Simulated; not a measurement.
# Charge state +1 of H_O in ThTi2O6 (C2/m), part 2 of 2

One charge state (+1) of a hydrogen on a lattice site in ThTi2O6 (C2/m), run in a cell of 36 host atoms with 1 O taken out and 1 H put in.

Plane-wave PAW DFT, PBEsol; relaxation and single points of a defect supercell at fixed charge in a uniform background.

So far: Starting point; Geometry, PBEsol.

### Step 2. Geometry, PBEsol (continued)

Level of this step: plane-wave PAW DFT, PBEsol; relaxation of all atoms of a defect supercell at fixed charge in a uniform background.

Step by step:

| step | energy less that of the first step (eV) | largest force component (eV/Å) |
| --- | --- | --- |
| 1 | 0.0000 | 1.9346 |
| 2 | -0.6902 | 1.1179 |
| 3 | -0.9247 | 0.6129 |
| 4 | -0.7293 | 2.1177 |
| 5 | -1.0248 | 0.2223 |
| 6 | -1.0376 | 0.0729 |
| 7 | -1.0395 | 0.0419 |
| 8 | -1.0398 | 0.0270 |
| 9 | -1.0399 | 0.0102 |

Relaxation step 4 was tried and not accepted.

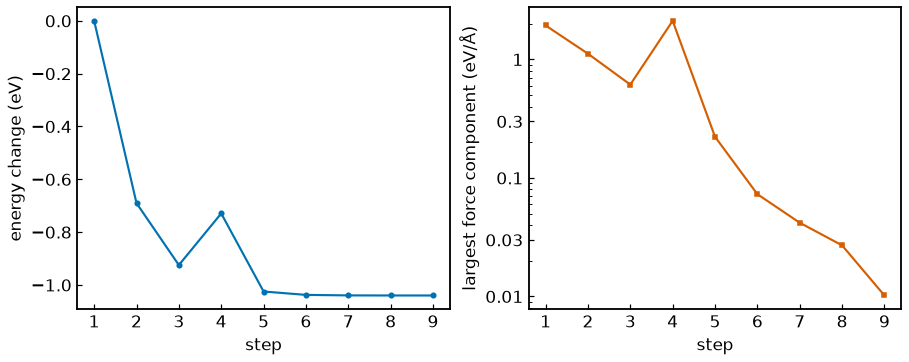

Energy and largest force along the relaxation.

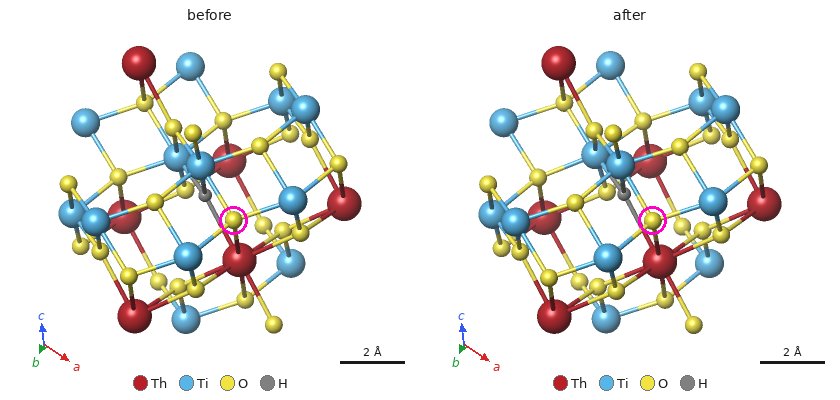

Before and after: the atoms that start within 5 Å of the centre. O14, which moves most, is ringed if it is among them.

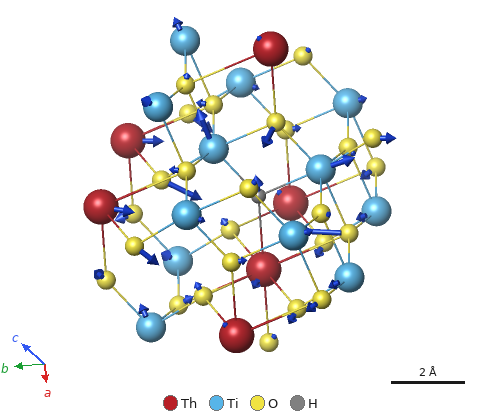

Displacements in the relaxation from the typed sites near the centre, exaggerated, the mean shift taken out; the longest in the cell stands for 0.16 Å.

The atoms that moved most (Å, from the sites as typed, ahead of the random displacement, the mean shift of all atoms taken out):

| atom | dx | dy | dz | length |
| --- | --- | --- | --- | --- |
| O14 | 0.135 | 0.000 | 0.092 | 0.163 |
| O22 | -0.130 | 0.000 | -0.017 | 0.131 |
| Ti6 | 0.096 | 0.000 | -0.077 | 0.123 |
| Ti10 | -0.050 | 0.000 | -0.080 | 0.094 |
| O26 | -0.013 | 0.001 | 0.091 | 0.092 |
| O23 | -0.083 | 0.000 | 0.009 | 0.083 |
| Th3 | -0.064 | 0.011 | -0.039 | 0.076 |
| Th2 | -0.063 | -0.011 | -0.039 | 0.075 |

Final coordinates:

```xyz
36
Lattice="-3.4570 3.8089 6.1024 6.3954 0.0000 6.0655 9.8523 3.8089 -0.0369" Properties=species:S:1:pos:R:3 pbc="T T T"
Th    0.0164   -0.0028   -0.0058
Th    4.8638    1.8904   -0.0605
Th    1.4063    1.9125    6.0419
Th    6.3914    3.8057    6.1036
Ti    4.5920    1.8987    3.7134
Ti    9.5938    3.8059    3.5790
Ti    6.0155    3.8061    9.7510
Ti   10.9876    5.7131    9.7788
Ti    1.8657    1.9328    2.3722
Ti    6.7010    3.8062    2.2875
Ti    3.2754    3.8061    8.4442
Ti    8.2610    5.6790    8.4379
O     0.1710    1.9031    3.6545
O     5.2017    3.8060    3.7099
O     1.6229    3.8059    9.7707
O     6.5660    5.7086    9.7192
O     6.2446    1.9102    2.4232
O    11.1918    3.8058    2.3841
O     7.7114    3.8059    8.4704
O    12.6400    5.7016    8.4891
O     5.2314    1.9014    5.4648
O    10.0336    3.8057    5.3847
O     0.2281    3.8062    5.4473
O     5.2309    5.7104    5.4651
O     3.6393    1.9414    1.8969
O     8.5208    3.8066    1.9495
O     5.0757    3.8057    7.9455
O    10.0347    5.6702    7.9621
O     2.7927    1.9213    4.1842
H     7.7544    3.8051    4.1138
O     4.2366    3.8060   10.2446
O     9.1879    5.6908   10.2491
O     7.5827    1.9065    6.6903
O    12.4362    3.8060    6.6521
O     2.5821    3.8057    6.7237
O     7.5825    5.7052    6.6901
```

The largest force component ends at 0.0102 eV/Å, within the tolerance of 0.02 eV/Å. The energy fell by 1.04 eV, counted from the randomly displaced start.

Neighbours of H30 at the end:

| atom | distance (Å) |
| --- | --- |
| Ti6 | 1.916 |
| Ti10 | 2.108 |
| O26 | 2.296 |
| Th4 | 2.412 |
| O14 | 2.584 |
| O22 | 2.610 |
| O17 | 2.954 |
| O20 | 2.955 |
| O16 | 3.004 |
| O13 | 3.005 |

### Step 3. Single point

Defect states can disperse in a cell of this size, so the energy is taken again at a 2×2×2 shifted mesh, on the relaxed structure. This run also reports how far each state near the gap is spread.

The sampling is now a 2×2×2 shifted mesh.

Input file qp1.point/input.yaml:

```yaml
crystal:
  checkpoint: "../qp1.relax.run"
  host: checkpoint
total_charge: 1
basis:
  ecutwfc: 420
  xc_grid: 2
hamiltonian:
  xc: pbesol
kpoints:
  mp_grid: { grid: [2, 2, 2], shift: [0.5, 0.5, 0.5] }
scf:
  occupations: { method: fermi_dirac, width: 0.01 }
  max_iter: 80
output:
  forces: true
  eigenvalues: true
  charged_corrections:
    epsilon: [[5.55, 0.0, 0.29], [0.0, 5.68, 0.0], [0.29, 0.0, 5.39]]
    static_epsilon: [[24.63, 0.0, 6.23], [0.0, 40.56, 0.0], [6.23, 0.0, 27.9]]
    defect_position: [0.332135, 0.35691, 0.667865]
  eigenstates: { localisation: true }
  populations: true
  band_densities: [{ bands: [v1, v1] }, { bands: [c1, c1] }]
  write_density: true
  write_potential: true
  volumetric_format: npy
checkpoint:
  read: "../qp1.relax.run"
  write: "../qp1.point.run"
  compress: false
  write_wavefunctions: false
  write_every: 100000
```

On the command line:

```console
$ dft run input.yaml --threads 4 --pin off --max-ram 7536MiB --backend cpu --events-out ev --progress --plain --runs-dir out
```

Numbers of over 12 decimals in the logs are rounded to 6 here.

Output:

```text
[...]
crystal.checkpoint: the structure is that of <dir>, a `relax` run, at its step 9: its result, under pbesol at a charge of 1 e; 36 atoms read, 0 with a starting moment; crystal.structure_sha256 for this input is
Th: projections on atomic orbitals take those of the free atom [Xe 4f14 5d10] 5f0 6s2 6p6 6d2 7s2, of charge +0.00 (hamiltonian.pseudopotentials.projection_atoms); [...]
[...]
Crystal: 36 atoms, lattice volume = 457.028 Å³
Basis set: ecut = 420 eV, 8965 PW (Γ), exchange–correlation on 108×120×144 points (8 copies of the dense FFT grid, shifted against one another)
Bands: 177, of which v1, the nominal top of the filled ones, is band 141 counted from 1 (140 counted from 0)
Symmetry: 1 space group operations
[...]
k-points: 4 of 8 (time reversal used)
[...]
Stability of the state it starts from, as read at its close in the unpolarized treatment: not read negative (Ritz values of 1 − χ₀K, real part plus size of imaginary part, from 1.2 to 2.4, by its mixing steps under no symmetry)
[...]
iter 1 solved again at ethr=1.97e-5 eV; its pass at ethr=3.10e-3 eV (dr2=5.56e-2 eV) is discarded
[...]
SCF iter   9: F=-85001.115715 eV  HF=-85001.115715 eV  |F-HF|=5.66e-9  |Δ(HF+E_count)|=   5.13e-8  Δρ=2.88e-6  dr2=4.74e-8  ethr=3.55e-11  ⟨swp⟩=10.5  Hψ=5155  notcnv=0
SCF 1 converged in 9 iterations: F = -85001.115715 eV  dr2 = 4.74e-8
[...]
SCF converged after 9 iterations
Free energy (F): -85001.115715 eV
[...]
Internal energy: -85001.115715 eV  (E = F + TS)
E sigma→0 (E₀):  -85001.115715 eV
Fermi energy:    9.906188 eV
[...]
--- Forces (eV/Å), atoms counted from 1 ---
  atom   1  Th    -0.00524459    -0.00671548     0.05267852
  atom   2  Th     0.00715044     0.04723040    -0.00254055
  [... 1 atom left out ...]
  atom   4  Th    -0.02726335     0.00666250    -0.08190528
  [... 1 atom left out ...]
  atom   6  Ti     0.24738459     0.00027948     0.04490325
  [... 3 atoms left out ...]
  atom  10  Ti    -0.20775010    -0.00085852     0.14252106
  [... 2 atoms left out ...]
  atom  13  O     -0.12254243     0.00130614    -0.07963053
  atom  14  O      0.05365834    -0.00222048    -0.09738936
  [... 2 atoms left out ...]
  atom  17  O      0.15475531    -0.05373454     0.08104163
  [... 2 atoms left out ...]
  atom  20  O      0.15474378     0.05520279     0.08037391
  [... 1 atom left out ...]
  atom  22  O      0.04627118    -0.00174603     0.03053468
  [... 3 atoms left out ...]
  atom  26  O     -0.13267188    -0.00032643    -0.10459118
  [... 3 atoms left out ...]
  atom  30  H      0.04156689     0.00017958    -0.02473099
  [... 6 atoms left out ...]
  max |Σ_I F_I| component: 1.69e-5 eV/Å
[...]
F Makov-Payne    = n/a  (the rows are of the electrons' constant alone; dft place-levels tells what screens the charge)
[...]
--- Band table (eV) ---
[...]
[... further k-points left out ...]
--- Löwdin populations: 36 sites ---
  site symbol       q [e]
     0     Th     10.8726
     1     Th     10.8764
  [... 1 atom left out ...]
     3     Th     10.8968
  [... 1 atom left out ...]
     5     Ti     10.7065
  [... 3 atoms left out ...]
     9     Ti     10.6982
  [... 2 atoms left out ...]
    12      O      6.6411
    13      O      6.6460
  [... 2 atoms left out ...]
    16      O      6.6522
  [... 2 atoms left out ...]
    19      O      6.6522
  [... 1 atom left out ...]
    21      O      6.5020
  [... 3 atoms left out ...]
    25      O      6.5629
  [... 3 atoms left out ...]
    29      H      1.2850
  [... 6 atoms left out ...]
  spilling = 0.003189 (of n_electrons = 282.000000)
--- Band densities, each state counted as filled ---
  window                                       electrons  max residual (eV)  cut levels
  bands: [v1, v1]                               2.000000             2.9e-9           0
  bands: [c1, c1]                               2.000000             4.3e-5           0
```

The job ended after 27 s (4 threads of Arm Neoverse V1, shared host; peak memory 1.7 GiB; 1.7 min of CPU time).

In the SCF lines HF is the Harris–Foulkes energy and dr2 the Hartree energy of the density residual, in eV; the loop may stop once dr2 is under the threshold and the program's other checks hold. Hψ counts applications of the Hamiltonian.

Under PBEsol at a 2×2×2 shifted mesh the largest force component on this structure is 0.25 eV/Å, so it isn't at rest in these settings.

From eigenstates.tsv, first k-point; energies on the run's zero. The participation number counts the atoms that a state is spread over, of 36; bands count from 0.

| spin | band | energy (eV) | occupation | participation | largest share on | share |
| --- | --- | --- | --- | --- | --- | --- |
| both | 135 | 7.906 | 2.00 | 22.5 | O17 | 0.09 |
| both | 136 | 7.951 | 2.00 | 20.6 | O24 | 0.11 |
| both | 137 | 8.047 | 2.00 | 22.3 | O33 | 0.08 |
| both | 138 | 8.078 | 2.00 | 17.2 | O22 | 0.13 |
| both | 139 | 8.191 | 2.00 | 18.5 | O29 | 0.09 |
| both | 140 | 8.361 | 2.00 | 12.1 | H30 | 0.23 |
| both | 141 | 11.450 | 0.00 | 4.4 | Ti6 | 0.45 |
| both | 142 | 11.611 | 0.00 | 8.6 | Ti9 | 0.18 |
| both | 143 | 11.658 | 0.00 | 7.1 | Ti7 | 0.25 |
| both | 144 | 11.825 | 0.00 | 8.0 | Ti10 | 0.24 |
| both | 145 | 11.867 | 0.00 | 12.2 | Ti6 | 0.13 |

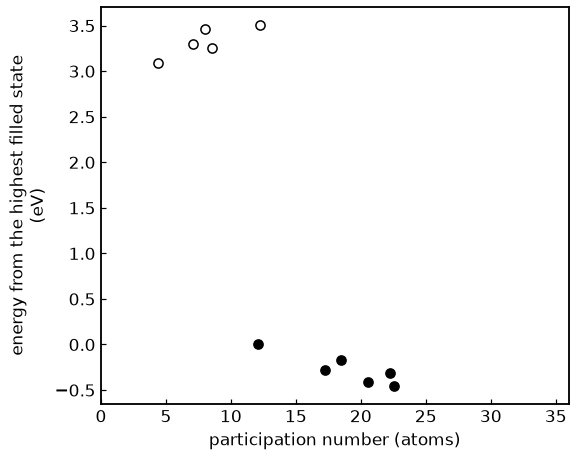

States next to the filling edge at the first k-point: energy against spread. Filled marks are occupied, open marks empty.

Under PBEsol at the first k-point of a 2×2×2 shifted mesh, the highest filled state is spread over 12 of 36 atoms, and the lowest empty one, 3.09 eV above it, is spread over 4 of 36 atoms.

Löwdin populations of the atoms near the centre, and their excess over far atoms of the same element, which can also hold differences between inequivalent host sites (the log counts sites from 0):

| atom | distance from the centre (Å) | electrons | excess |
| --- | --- | --- | --- |
| H30 | 0.07 | 1.285 | - |
| Ti6 | 1.97 | 10.707 | 0.050 |
| Ti10 | 2.14 | 10.698 | 0.041 |
| Th4 | 2.35 | 10.897 | 0.022 |
| O26 | 2.36 | 6.563 | 0.005 |
| O14 | 2.55 | 6.646 | 0.088 |
| O22 | 2.62 | 6.502 | -0.056 |
| O20 | 2.96 | 6.652 | 0.094 |

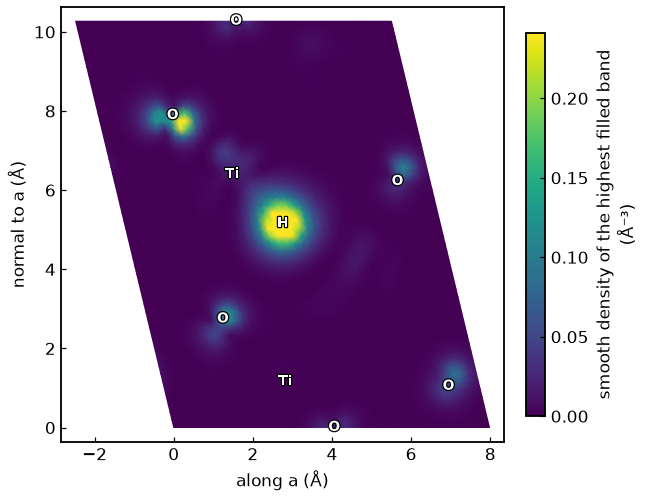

Smooth density of the highest filled band in the ac plane at fractional y = 0.357, through the centre, with atoms of Ti and O and H within 0.45 Å of it.

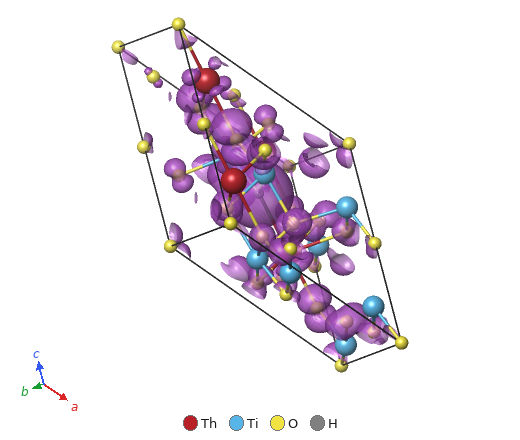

Surface of smooth density of the highest filled band = 0.011 Å⁻³, which holds about 70 % of the integral of its size. Bonds to atoms that aren't drawn are left out.

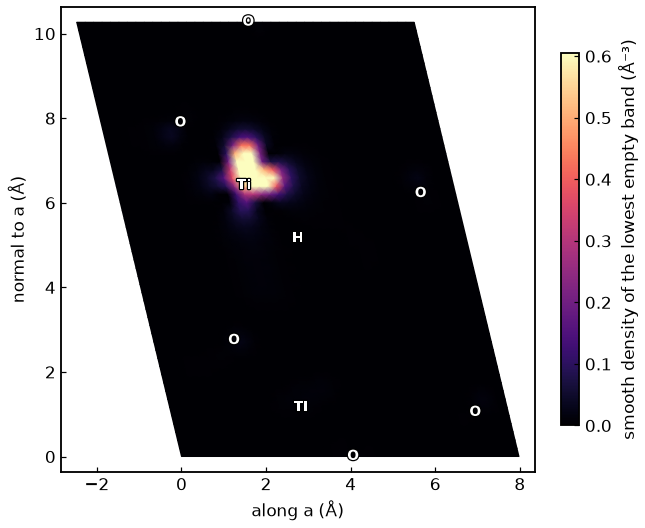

Smooth density of the lowest empty band in the ac plane at fractional y = 0.357, through the centre, with atoms of Ti and O and H within 0.45 Å of it.

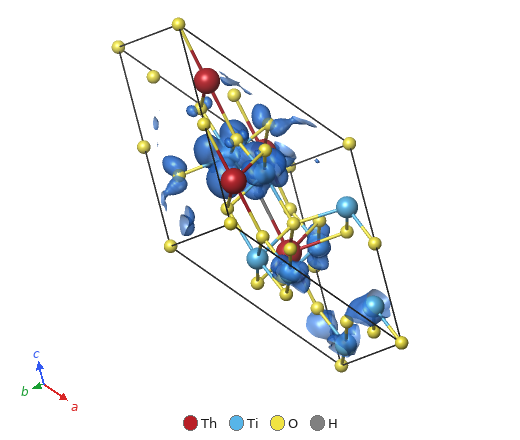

Surface of smooth density of the lowest empty band = 0.024 Å⁻³, which holds about 70 % of the integral of its size. Bonds to atoms that aren't drawn are left out.

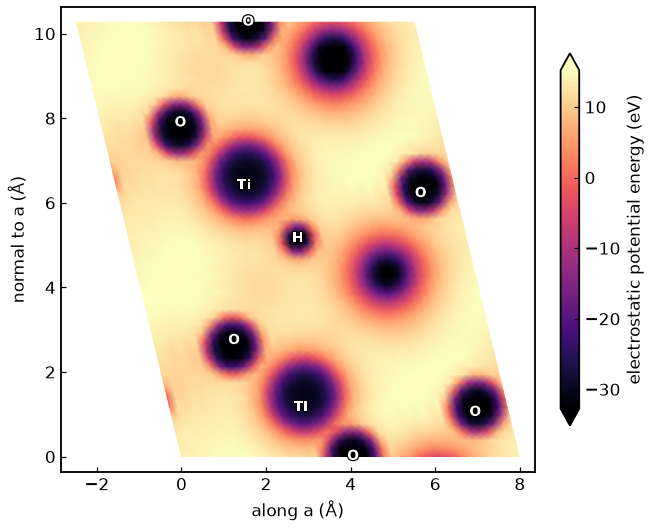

Electrostatic potential energy in the ac plane at fractional y = 0.357, through the centre, with atoms of Ti and O and H within 0.45 Å of it. With pseudopotentials it is smooth inside the atoms' cores, unlike the true potential.

From the caveats of place-levels on the PBEsol run of this state at a 2×2×2 shifted mesh, each cut to its opening words:

- charge +1: it parts from the run at its places by a charge that spreads by about 1.9 Å along one vector (1 Å or more is wide), by its potential at epsilon [[5.55, 0, [...]
- charge +1: its alignment with the host at atomic sites is doubtful: the mean over the far sites moves by -0.0705 eV from their farther parts to their nearer, more than [...]
- charge +1: its displacements don't fall off away from the defect: farther atoms stand 0.058 Å off the host's places

### Step 4. Outcome

```
charge                                                                 : +1
total moment                                                           : none, the run has no spin polarisation
energy gained in the first finished relaxation of this state as set up : 1.04 eV, from the randomly displaced start
largest displacement from the ideal sites                              : 0.16 Å
neighbours of H30                                                      : Ti 1.92, Ti 2.11, O 2.30, Th 2.41, O 2.58, O 2.61 Å
move of H30 off its site                                               : 0.06 Å
highest filled state at the first k-point                              : spread over 12 of 36 atoms
lowest empty state at the first k-point                                : 3.09 eV above it, spread over 4 of 36 atoms
```

In words: At charge +1 the cell relaxes by 1.04 eV from its start (a figure that depends in part on that start) in its first finished relaxation; after the last one (PBEsol) atoms stand up to 0.16 Å from the ideal sites; at the first k-point the highest filled state is spread over 12 of 36 atoms and the lowest empty one lies 3.09 eV above it. place-levels (PBEsol) holds charge +1 at 0 μB, and puts (+2/+1) at -0.11 eV (with band filling) and (+1/0) at 2.98 eV (with band filling) (no change of the lowest state) above the valence top, with a gap of 2.97 eV. The energy fell by 1.040 eV from the randomly displaced start; against the sites as typed, O14 ends farthest off, by 0.16 Å, once the mean shift is taken out. Against a neutral run at the same places, place-levels reads the difference in charge as wide (1.85 Å where it is widest against the cell, wide from 0.97 Å); the carrier so read can be that of either run. Keep in mind: the images are only 7.6 Å apart; PBEsol makes the gap too small and tends to spread out bound carriers; spin–orbit coupling, which can matter with heavy atoms, is left out; force components of up to 0.25 eV/Å remain in a run at the final settings.

[Logs are printed without paths, hosts, clocks, repeated set-up lines and the standing remarks that a program may print on its own settings, such as how far it seeks lower states.]

[Hosts, paths, dates, database ids (printed as entryN), source tags and the programs' standing remarks are cut or masked in the printed files.]

[A defect's name tells the site on which it was built; relaxed atoms can leave that site.]

[For some hosts the program warned that the k-mesh of the response run may be too coarse for force constants and the static dielectric constant; such warnings are not shown here.]
